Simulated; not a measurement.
# Electron–phonon coupling in RuB₂

RuB₂ (space group Pmmn, No. 59), a = 2.851 Å, b = 4.625 Å and c = 4.024 Å. Computed with PBEsol: phonons by linear response on 4 × 3 × 3 wavevectors and couplings interpolated to a 20 × 12 × 12 mesh, at the computed lattice constants.

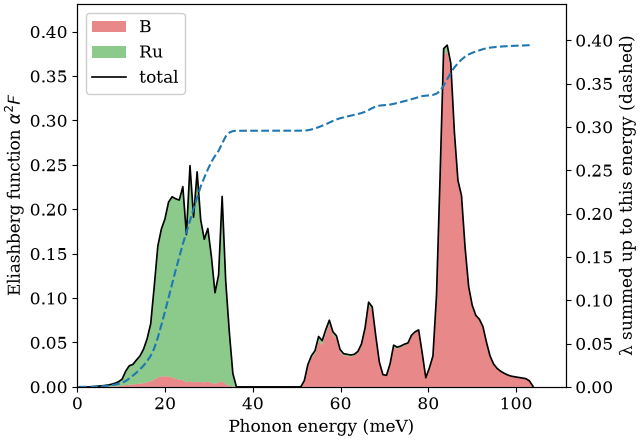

α²F counts the phonons at each energy, weighted by how strongly they scatter electrons at the Fermi level; λ is twice the integral of α²F(ω)/ω. The dashed line ends at λ = 0.39. Phonons under 26.0 meV supply half of it. Ru accounts for 72 % of λ. The logarithmic mean of the phonon energies, weighted by the coupling, is 30.4 meV. The density of states at the Fermi level is 0.60 per eV, spin and cell. Halving the mesh of the coupling within this run changes λ by 3 %, so it is settled no better than that.

Run time: 3.5 min on 1 × NVIDIA GB200 (shared by up to 2 runs) with 16 threads of Arm Neoverse V2, shared host (DFPT phonons and electron-phonon coupling, PBEsol, B2Ru, 6 atoms, k-mesh 12×9×9, cutoff 420 eV, q-mesh 4×3×3, dense mesh 20×12×12).
